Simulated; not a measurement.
# C vacancy in SiC: how the atoms around it move

A C vacancy in SiC, a crystal with space group P6₃mc: charge state +1, in a supercell of 107 atoms whose total spin moment was set to 1 μB. The atoms were relaxed with r²SCAN.

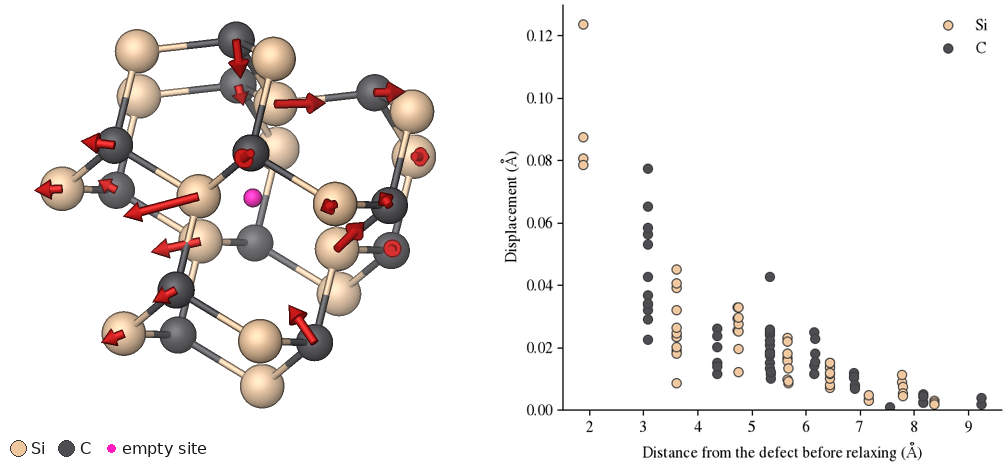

Left: the surroundings of the defect before relaxing, with arrows 12 times as long as the displacements. Right: how far each atom moves.

The nearest neighbours of the empty site are four Si. Their distance from it grows from 1.89 to 1.93 Å on average. Most of their motion is sideways. The largest displacement is 0.12 Å; beyond 4.6 Å, half the shortest distance between a defect and its periodic image, no atom moves by more than 0.05 Å.

The run (relaxation of atoms, r2SCAN, spin-polarised, Si54C53, 107 atoms, charge +1, k-mesh 1×1×1, cutoff 500 eV) took 8 min on 8 threads of Arm Neoverse N1, shared host.
